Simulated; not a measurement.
## Single-point calculation of Os

- system: Os (P6₃/mmc, 2 atoms in the cell)
- method: DFT PBE, scalar-relativistic, plane waves, PAW, no spin polarisation

The structure derives from an entry of the Crystallography Open Database. It belongs to a series of runs on one base structure; here: strain -0.0375 x Voigt [0, 0, 1, 0, 0, 0], atoms carried along.

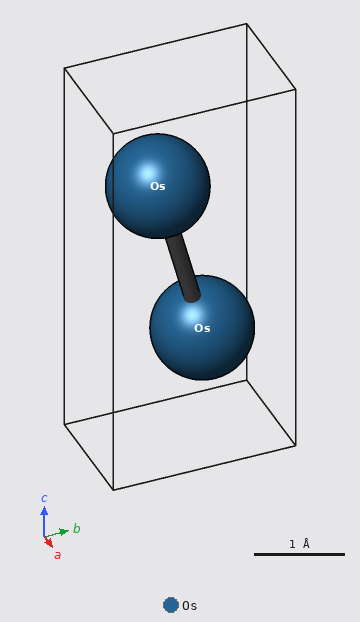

**Figure 1.** The input geometry (ball-and-stick view of the cell of the calculation, seen slightly off an axis). An atom can appear more than once, as a periodic image.

The input:
```yaml
crystal:
  lattice:
    - [2.7340999755, 0.0, 0.0]
    - [-1.3670499878, 2.3678000353, 0.0]
    - [0.0, 0.0, 4.15771125]
  atoms:
    - { symbol: Os, position: [0.3333333333, 0.6666666667, 0.25] }
    - { symbol: Os, position: [0.6666666667, 0.3333333333, 0.75] }
basis:
  ecutwfc: 420
kpoints:
  mp_grid: { grid: [18, 18, 12] }
hamiltonian:
  xc: pbe
scf:
  occupations: { method: gaussian, width: 0.15 }
output:
  forces: true
  stress: true
  eigenvalues: true
```

Hardware: 1 thread of Arm Neoverse N1, 24 GiB of memory available, shared host.

Launched with:
```bash
dft run input.yaml --threads 1 --pin off --max-ram 2560MiB --backend cpu --events-out ev --progress --plain --runs-dir out
```

What the program printed:
```
Engine: dft, aarch64-unknown-linux-gnu
Pseudopotentials: kind: paw
Pseudopotential: Os, paw, valence charge 16, recommended cutoff 420 eV (normal), Os.paw
Functional definition: PBE
  parameter kappa = 0.804
  parameter beta = 0.06672455060314922
  exchange = pbe_x(kappa = kappa, mu = beta*pi^2/3)
  correlation = pbe_c(beta = beta)
Crystal: 2 atoms, lattice volume = 26.916 Å³
Basis set: ecut = 420 eV, 523 PW (Γ), exchange–correlation on 40×40×60 points (8 copies of the dense FFT grid, shifted against one another)
Bands: 20, of which v1, the nominal top of the filled ones, is band 16 counted from 1 (15 counted from 0)
Symmetry: 24 space group operations
Space group: P63/mmc (ITA 194), of the structure as read, at distance tolerance 3.0e-5 Å
k-points: 259 of 3888
Non-local potential: Os, projectors of the file, l = 0: 3, l = 1: 2, l = 2: 2, l = 3: 1
PAW form: soft (Blöchl's): semilocal exchange-correlation on the pseudo side does not see the compensation charge
PAW one-centre angular grid: Os, 590 points (default); XC on 64 Gauss nodes
Initial density: superposition of atomic densities (neutral atoms: chi_scale 0, normalization atom), corrected by the library's trained network
Initial wavefunctions: pseudopotential atomic-orbital guess
Functional: x = pbe(κ = 0.804, μ = 0.2195149727645171), c = pbe(β = 0.06672455060314922)
SCF iter   1: F=—  HF=-22768.906143 eV  |F-HF|=—  |Δ(HF+E_count)|=         —  Δρ=1.04e-2  dr2=1.09e-2  ethr=1.77e-3  ⟨swp⟩=4.7  Hψ=20247  notcnv=0
preconditioner: auto → none  [metal: Δε(μ)=0.029 eV  Ē_g=7.239 eV  σ=0.150 eV  W_gap=0.11  n_scr=8 (ndim 8)  ℏωp=28.6 eV  f_vac=0.000  D(μ)=1.13/eV (n_scr^D=8)  sad-step TF]
SCF iter   2: F=—  HF=-22768.908483 eV  |F-HF|=—  |Δ(HF+E_count)|=   2.34e-3  Δρ=6.02e-3  dr2=3.59e-3  ethr=3.40e-5  ⟨swp⟩=1.2  Hψ=7716  notcnv=0
SCF iter   3: F=—  HF=-22768.909650 eV  |F-HF|=—  |Δ(HF+E_count)|=   1.17e-3  Δρ=2.87e-4  dr2=1.37e-5  ethr=1.12e-5  ⟨swp⟩=2.0  Hψ=7198  notcnv=0
SCF iter   4: F=—  HF=-22768.909661 eV  |F-HF|=—  |Δ(HF+E_count)|=   1.08e-5  Δρ=6.18e-5  dr2=6.26e-7  ethr=4.28e-8  ⟨swp⟩=2.5  Hψ=8686  notcnv=0
iter 5 did not close the SCF: its close was put off for the readings that it lacked (scf_convergence_deferred on its scf_iter line)
SCF iter   5: F=-22768.909661 eV  HF=-22768.909661 eV  |F-HF|=2.04e-9  |Δ(HF+E_count)|=   1.15e-7  Δρ=6.78e-6  dr2=6.85e-9  ethr=1.96e-9  ⟨swp⟩=2.2  Hψ=7606  notcnv=0
SCF iter   6: F=-22768.909661 eV  HF=-22768.909661 eV  |F-HF|=3.64e-11  |Δ(HF+E_count)|=  8.73e-11  Δρ=6.88e-7  dr2=7.30e-11  ethr=2.14e-11  ⟨swp⟩=2.5  Hψ=16819  notcnv=0
SCF 1 converged in 6 iterations: F = -22768.909661 eV  dr2 = 7.30e-11
  greatest PAW one-centre occupation: 1.000 electrons in one spin orbital (limit 2), on the Os atom at site 1 (counted from 0), in its partial waves of l = 0
```

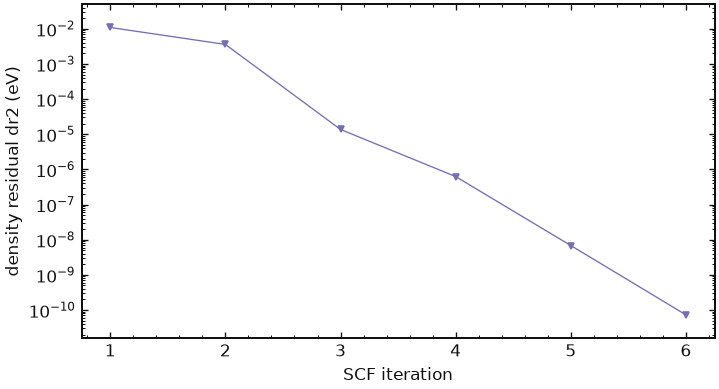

**Figure 2.** Convergence of the self-consistent field: density residual dr2 against the SCF iteration. The residual falls at every step.

```
SCF converged after 6 iterations
Free energy (F): -22768.909661 eV
Harris-Foulkes:  -22768.909661 eV  (|F-HF|=3.64e-11)
Internal energy: -22768.896962 eV  (E = F + TS)
E sigma→0 (E₀):  -22768.903312 eV
Entropy (-TS):   -0.012699 eV (-6.349 meV/atom)
Fermi energy:    27.263130 eV
--- Per-component energies (eV) ---
  E_band       = -94.737060
  E_kinetic    = 1129.117091
  E_local      = -1494.690516  (includes V_loc(G=0)·N_el)
  E_nonlocal   = -2.815955
  E_hartree    = 632.313530
  E_xc         = -535.568179
  E_vxc        = -571.039019  (∫ρ·V_xc dr)
  E_paw        = -18024.359387  (= ΣΔE_a)
  E_vpaw       = -419.935197  (= ΣTr[D̂ρ^β])
  E_aug_tail   = -0.000134  (compensation charges beyond the density's cutoff)
  E_ewald      = -4472.893414
  E_smearing   = -0.012699  (= −TS)
  E_closure    = 0.000000  (closes the sum)
  Σ components = -22768.909661   (vs F -22768.909661, Δ=0.00e0)
--- Forces (eV/Å), atoms counted from 1 ---
  atom   1  Os    -0.00000000     0.00000000     0.00000000
  atom   2  Os     0.00000000     0.00000000    -0.00000000
  max |Σ_I F_I| component: 1.85e-17 eV/Å
--- Stress (GPa, compression-positive) ---
       19.695731       0.000000      -0.000000
        0.000000      19.695731      -0.000000
       -0.000000      -0.000000      46.675727
  P = ⅓ Tr σ = 28.6891 GPa (286.891 kbar)
--- Band table (eV; the first three rows and the last of 259) ---
  k-point 0: bands = ["-59.4145", "-59.2526", "-19.5944", "-18.5273", "-18.5273", "-18.2817", "-18.2817", "-18.1508", "15.9544", "19.0905", "23.9305", "23.9305", "24.7401", "24.9475", "24.9475", "25.2179", "25.2179", "27.7497", "29.0145", "29.0145"]
  k-point 1: bands = ["-59.4118", "-59.2554", "-19.5715", "-18.5231", "-18.5231", "-18.2859", "-18.2859", "-18.1773", "16.0520", "19.1139", "23.8325", "23.8325", "24.6753", "24.8675", "24.8675", "25.4092", "25.4092", "27.4225", "29.0493", "29.0493"]
  k-point 2: bands = ["-59.4038", "-59.2636", "-19.5039", "-18.5110", "-18.5110", "-18.2983", "-18.2983", "-18.2545", "16.3382", "19.1730", "23.6529", "23.6529", "24.4927", "24.6552", "24.6552", "25.8631", "25.8631", "26.6069", "29.1160", "29.1160"]
  k-point 258: bands = ["-59.2676", "-59.2676", "-19.3075", "-19.3075", "-18.9321", "-18.9321", "-18.3874", "-18.3874", "21.0576", "21.0576", "21.9936", "21.9936", "23.6624", "23.6624", "25.8509", "25.8509", "28.7800", "28.7800", "35.7968", "35.7968"]
```

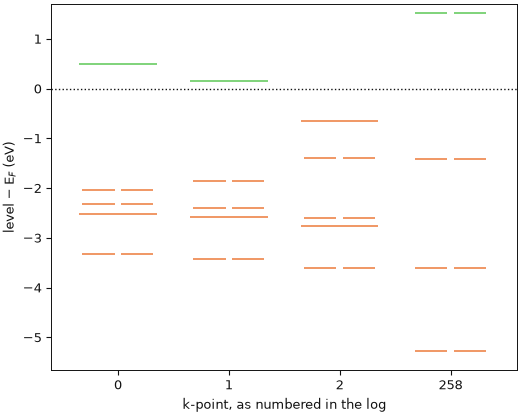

**Figure 3.** Kohn–Sham levels near the Fermi level (dotted) at the few k-points that the log prints; levels within 0.02 eV of each other stand side by side. The system is metallic on the full mesh.

Key numbers:

| quantity | value |
| --- | --- |
| outcome | converged |
| space group (tolerance 0.01 Å) | P6₃/mmc (194) |
| electrons treated | 32 |
| free energy | −22768.9097 eV |
| Fermi energy | 27.263 eV |
| gap on the k-point mesh | none (metallic) |
| pressure | 28.69 GPa |
| largest force (length of the vector) | under 0.001 eV/Å |
| wall time | 9.1 s |
| peak memory | 0.37 GiB |

Spin–orbit coupling is left out, which matters for Os.
